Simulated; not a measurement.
# Na interstitial in Al₂O₃: how the atoms around it move

A Na interstitial in Al₂O₃, a crystal with space group R3̄c: charge state +1, in a supercell of 81 atoms. The atoms were relaxed with PBEsol.

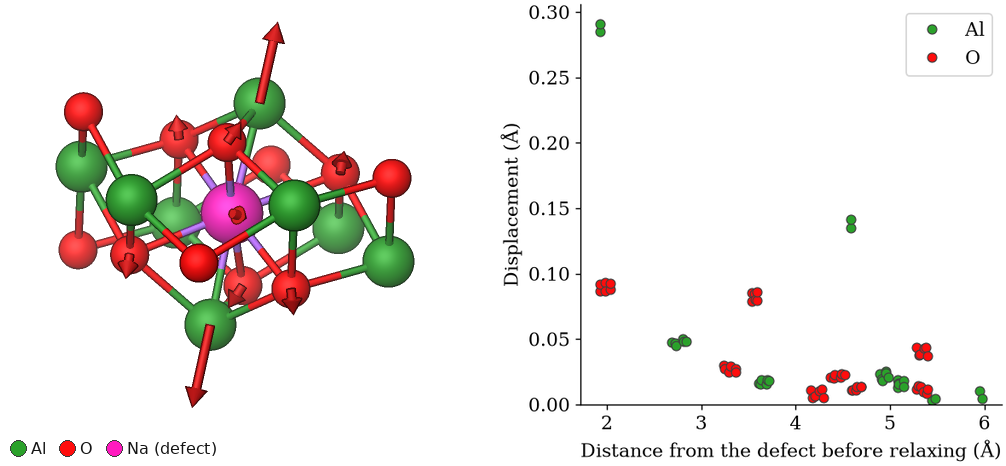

Left: the surroundings of the defect before relaxing, with arrows 5 times as long as the displacements. Right: how far each other atom moves.

The nearest neighbours of the Na atom are two Al and six O. Their distance from it grows from 1.97 to 2.08 Å on average. The largest displacement of another atom is 0.29 Å; beyond 4.8 Å, half the shortest distance between a defect and its periodic image, no atom moves by more than 0.05 Å.

Measured cost: 52 s on 4 threads of Arm Neoverse V1, shared host (relaxation of atoms, PBEsol, NaAl32O48, 81 atoms, charge +1, k-mesh 1×1×1, cutoff 420 eV).
